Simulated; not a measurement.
Single-point calculation, with input and output: InSe

System: InSe (R3m, 4 atoms in the cell).
Method: DFT PBE+D3(BJ), scalar-relativistic, plane waves, PAW, no spin polarisation.

The structure derives from an entry of the Crystallography Open Database. Figures and captions count atoms from 1; the log counts them from 0 in places.

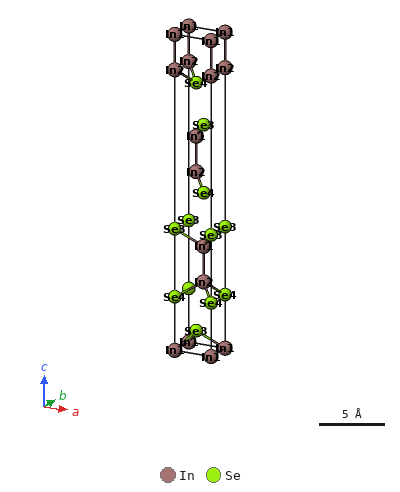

The structure as given in the input (ball-and-stick view of the cell 3 times as large as that of the calculation, set on its symmetry axes, seen slightly off an axis; atoms are numbered from 1 in the order of the input).

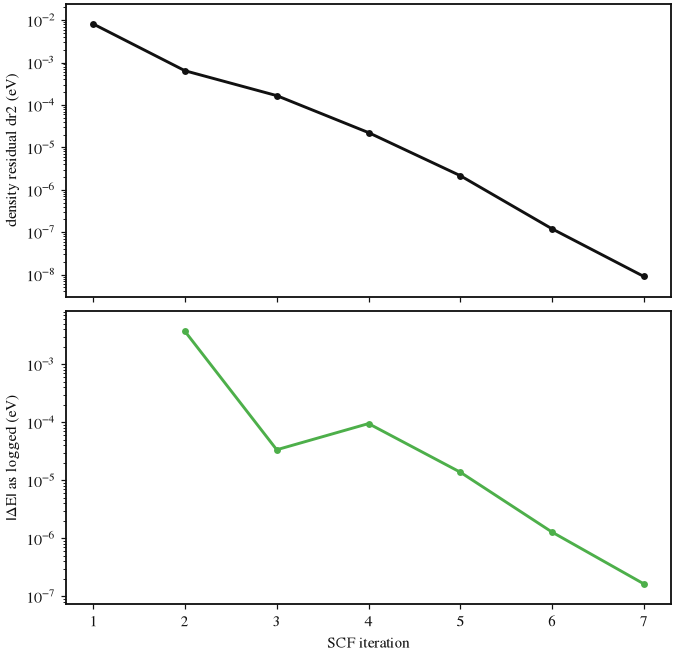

Convergence of the self-consistent field: density residual dr2 and size of the energy change against the SCF iteration. The residual falls at every step.

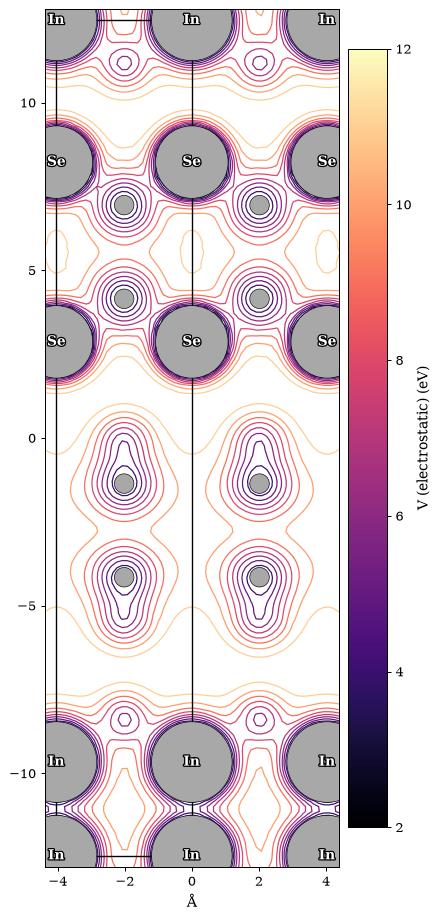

Electrostatic potential energy of an electron on the (100) plane of the conventional cell. Grey discs, where drawn, cover atomic cores. Outside the cores the potential energy rises away from the atoms and is highest about 2.5 Å from the nearest atoms; outside the discs it spans about 10 eV, and its zero is arbitrary. Core electrons are frozen (PAW), so the fields are smoothed inside the atomic spheres.

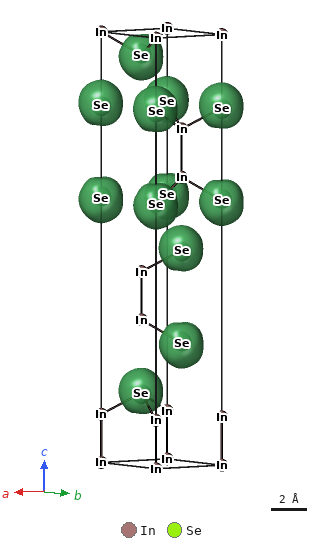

Isosurface of the ELF at 0.65 (green), seen at an oblique angle. Only the valence region is drawn (cores and ρ < 0.01 e/Å³ removed). Sticks mark near contacts. The outline is the cell set on symmetry axes. Values along the shortest contacts: In–Se (2.66 Å): the ELF is about 0.50 at the midpoint. In–In (2.79 Å): the ELF is about 0.55 at the midpoint.

The input that produced these results follows, with the program's output.

Input:
```yaml
crystal:
  lattice:
    - [2.018197225, 1.1652067111, 8.3033250854]
    - [-2.018197225, 1.1652067111, 8.3033250854]
    - [0.0, -2.3304134223, 8.3033250854]
  atoms:
    - { symbol: In, position: [4.75051e-05, 4.75051e-05, 4.75051e-05] }
    - { symbol: In, position: [0.112176689, 0.112176689, 0.112176689] }
    - { symbol: Se, position: [0.6151385375, 0.6151385375, 0.6151385375] }
    - { symbol: Se, position: [0.8303372684, 0.8303372684, 0.8303372684] }
basis:
  ecutwfc: 420
kpoints:
  mp_grid: { grid: [12, 12, 12] }
hamiltonian:
  xc: pbe
  dispersion: d3bj
scf:
  occupations: { method: gaussian, width: 0.03 }
output:
  forces: true
  stress: true
  eigenvalues: true
  write_density: true
  write_potential: true
  elf: true
  volumetric_format: npy
```

Command:
```bash
dft run input.yaml --threads 1 --pin off --max-ram 2560MiB --backend cpu --events-out ev --progress --plain --runs-dir out
```

What the program printed:
```
basis.fft_grid_basis auto: the FFT boxes are laid along the combinations [[1, -1, 0], [0, 1, 0], [0, -1, 1]] of the cell's own vectors, 4.036, 8.624 and 4.036 Å long. The dense box has 27×60×27 points. Along the cell's own vectors, as sized, it would have 60×60×60, 4.94 times as many. Of the 6 symmetry operations that the crystal satisfies within crystal.symmetry.tolerance (time reversal apart; of a slab, those that keep its plane) the dense box along the cell's own vectors carries 6, and the one as laid loses 4 of those. basis.fft_grid_basis: typed keeps the cell's own vectors: state it where this run's energies or levels are differenced outside the engine with another run's, or held beside a run that keeps those vectors. Those combinations have planes normal to reciprocal vector 3, as the cell's own vectors have. Each planar average written beside output.write_density, output.write_potential has a row for each plane of the box: 27. The volumetric files lie along those combinations, not along the cell's own vectors: a cube or XSF file states them, and fields.json those of NumPy files.
Engine: dft, x86_64-unknown-linux-gnu
Pseudopotentials: kind: paw
Pseudopotential: In, paw, valence charge 13, recommended cutoff 420 eV (normal), In.paw
Pseudopotential: Se, paw, valence charge 16, recommended cutoff 420 eV (normal), Se.paw
Functional definition: PBE
  parameter kappa = 0.804
  parameter beta = 0.06672455060314922
  exchange = pbe_x(kappa = kappa, mu = beta*pi^2/3)
  correlation = pbe_c(beta = beta)
Crystal: 4 atoms, lattice volume = 117.157 Å³
Basis set: ecut = 420 eV, 2295 PW (Γ), FFT grids on a1−a2, a2, −a2+a3, exchange–correlation on 54×120×54 points (8 copies of the dense FFT grid, shifted against one another)
Bands: 35, of which v1, the nominal top of the filled ones, is band 29 counted from 1 (28 counted from 0)
Symmetry: 6 space group operations
Space group: R3m (ITA 160), of the structure as read, at distance tolerance 4.9e-5 Å
k-points: 189 of 1728 (time reversal used)
Non-local potential: In, projectors of the file, l = 0: 2, l = 1: 2, l = 2: 2, l = 3: 2
Non-local potential: Se, projectors of the file, l = 0: 2, l = 1: 2, l = 2: 3, l = 3: 1
PAW form: soft (Blöchl's): semilocal exchange-correlation on the pseudo side does not see the compensation charge
PAW one-centre angular grid: In, 590 points (default); XC on 64 Gauss nodes
PAW one-centre angular grid: Se, 590 points (default); XC on 64 Gauss nodes
Initial density: superposition of atomic densities (neutral atoms: chi_scale 0, normalization atom), corrected by the library's trained network
Initial wavefunctions: pseudopotential atomic-orbital guess
Functional: x = pbe(κ = 0.804, μ = 0.2195149727645171), c = pbe(β = 0.06672455060314922)
SCF iter   1: F=—  HF=-22137.086946 eV  |F-HF|=—  |Δ(HF+E_count)|=         —  Δρ=1.65e-3  dr2=8.13e-3  ethr=1.77e-3  ⟨swp⟩=6.9  Hψ=27219  notcnv=0
preconditioner: auto → Resta (q_TF=auto, 2.427 Å⁻¹)  ε∞=3.3  [insulator: Δε(μ)=0.297 eV  Ē_g=13.919 eV  σ=0.030 eV  W_gap=1.00  n_scr=30 (ndim 8)  ℏωp=21.1 eV  f_vac=0.082  D(μ)=0.00/eV (n_scr^D=0)  ε∞_Penn≈3.3]
SCF iter   2: F=—  HF=-22137.083254 eV  |F-HF|=—  |Δ(HF+E_count)|=   3.69e-3  Δρ=7.89e-4  dr2=6.41e-4  ethr=1.40e-5  ⟨swp⟩=2.0  Hψ=12602  notcnv=0  defer=215
SCF iter   3: F=—  HF=-22137.083287 eV  |F-HF|=—  |Δ(HF+E_count)|=   3.36e-5  Δρ=3.86e-4  dr2=1.66e-4  ethr=1.11e-6  ⟨swp⟩=2.0  Hψ=9763  notcnv=0  defer=215
SCF iter   4: F=—  HF=-22137.083382 eV  |F-HF|=—  |Δ(HF+E_count)|=   9.49e-5  Δρ=1.25e-4  dr2=2.23e-5  ethr=2.86e-7  ⟨swp⟩=2.0  Hψ=8004  notcnv=0  defer=215
SCF iter   5: F=—  HF=-22137.083396 eV  |F-HF|=—  |Δ(HF+E_count)|=   1.38e-5  Δρ=3.01e-5  dr2=2.15e-6  ethr=3.84e-8  ⟨swp⟩=2.0  Hψ=11881  notcnv=0  defer=215
SCF iter   6: F=—  HF=-22137.083397 eV  |F-HF|=—  |Δ(HF+E_count)|=   1.28e-6  Δρ=8.31e-6  dr2=1.20e-7  ethr=3.70e-9  ⟨swp⟩=2.0  Hψ=11693  notcnv=0  defer=215
SCF iter   7: F=-22137.083397 eV  HF=-22137.083397 eV  |F-HF|=1.22e-9  |Δ(HF+E_count)|=   1.64e-7  Δρ=2.72e-6  dr2=9.04e-9  ethr=1.72e-10  ⟨swp⟩=12.7  Hψ=44174  notcnv=0
SCF 1 converged in 7 iterations: F = -22137.083397 eV  dr2 = 9.04e-9
  greatest PAW one-centre occupation: 1.000 electrons in one spin orbital (limit 2), on the Se atom at site 3 (counted from 0), in its partial waves of l = 2
SCF converged after 7 iterations
Free energy (F): -22137.083397 eV
Harris-Foulkes:  -22137.083397 eV  (|F-HF|=1.22e-9)
Internal energy: -22137.083397 eV  (E = F + TS)
E sigma→0 (E₀):  -22137.083397 eV
Fermi energy:    7.461176 eV
--- Per-component energies (eV) ---
  E_band       = -912.520722
  E_kinetic    = 722.372469
  E_local      = -7873.696572  (includes V_loc(G=0)·N_el)
  E_nonlocal   = -457.054207
  E_hartree    = 3629.727569
  E_xc         = -638.644636
  E_vxc        = -394.392323  (∫ρ·V_xc dr)
  E_paw        = -12132.683324  (= ΣΔE_a)
  E_vpaw       = -169.207725  (= ΣTr[D̂ρ^β])
  E_aug_tail   = -0.001157  (compensation charges beyond the density's cutoff)
  E_ewald      = -5385.904210
  E_disp       = -1.199328  (pairwise vdW)
  E_smearing   = -0.000000  (= −TS)
  E_closure    = 0.000000  (closes the sum)
  Σ components = -22137.083397   (vs F -22137.083397, Δ=0.00e0)
--- Forces (eV/Å), atoms counted from 1 ---
  atom   1  In     0.00000000     0.00000000    -0.00227690
  atom   2  In     0.00000000    -0.00000000     0.00201255
  atom   3  Se     0.00000000    -0.00000000     0.00136876
  atom   4  Se     0.00000000     0.00000000    -0.00109026
  max |Σ_I F_I| component: 1.42e-5 eV/Å
--- Stress (GPa, compression-positive) ---
        0.005022       0.000000       0.000000
        0.000000       0.005022       0.000000
        0.000000       0.000000      -0.000853
  P = ⅓ Tr σ = 0.0031 GPa (0.031 kbar)
--- Band table (eV; the first three rows and the last of 189) ---
  k-point 0: bands = ["-40.1838", "-40.1838", "-40.1786", "-40.1786", "-40.1563", "-40.1563", "-40.1527", "-40.1527", "-40.1461", "-40.1431", "-7.5307", "-7.3432", "-7.3432", "-7.2589", "-7.2589", "-7.2519", "-7.2519", "-7.0762", "-7.0762", "-7.0468", "-6.2225", "-5.7609", "0.9506", "3.9032", "5.7139", "5.9287", "5.9287", "6.0700", "6.0700", "9.0062", "9.3266", "11.5563", "11.5563", "12.4070", "12.6947"]
  k-point 1: bands = ["-40.1838", "-40.1838", "-40.1786", "-40.1786", "-40.1563", "-40.1563", "-40.1527", "-40.1527", "-40.1461", "-40.1431", "-7.5303", "-7.3695", "-7.3422", "-7.2843", "-7.2541", "-7.2538", "-7.2485", "-7.0956", "-7.0768", "-7.0203", "-6.1468", "-5.6996", "1.0025", "3.7621", "5.3424", "5.7737", "5.8373", "6.0000", "6.1190", "9.1542", "9.7021", "11.1530", "11.6230", "12.3194", "12.6100"]
  k-point 2: bands = ["-40.1838", "-40.1838", "-40.1786", "-40.1786", "-40.1563", "-40.1563", "-40.1527", "-40.1527", "-40.1460", "-40.1430", "-7.5334", "-7.4259", "-7.3463", "-7.3403", "-7.2588", "-7.2412", "-7.2382", "-7.1132", "-7.0784", "-6.9861", "-5.9440", "-5.5326", "1.1366", "3.3591", "4.5580", "5.5196", "5.6161", "5.8081", "6.2311", "9.3388", "9.9535", "10.9029", "11.7720", "11.8016", "13.0131"]
  k-point 188: bands = ["-40.1838", "-40.1838", "-40.1786", "-40.1786", "-40.1563", "-40.1563", "-40.1527", "-40.1527", "-40.1461", "-40.1431", "-7.5309", "-7.3434", "-7.3434", "-7.2587", "-7.2587", "-7.2520", "-7.2520", "-7.0761", "-7.0761", "-7.0543", "-6.0934", "-5.9018", "1.3256", "2.9550", "5.8593", "5.8593", "6.1481", "6.1481", "7.3110", "7.6113", "9.4080", "11.4575", "11.4575", "12.8446", "12.8446"]
```

Summary:

```json
{"quantity": "outcome", "value": "converged"}
{"quantity": "space group (tolerance 0.01 Å)", "value": "R3m (160)"}
{"quantity": "electrons treated", "value": "58"}
{"quantity": "free energy", "value": "−22137.0834 eV"}
{"quantity": "Fermi energy", "value": "7.461 eV"}
{"quantity": "gap on the k-point mesh", "value": "0.30 eV"}
{"quantity": "pressure", "value": "0.00 GPa"}
{"quantity": "largest force (length of the vector)", "value": "0.002 eV/Å"}
{"quantity": "hardware", "value": "1 thread of Intel Xeon @ 2.50GHz (Skylake/Cascade Lake), 32 GiB of memory available, shared host"}
{"quantity": "wall time", "value": "80 s"}
{"quantity": "peak memory", "value": "0.81 GiB"}
```
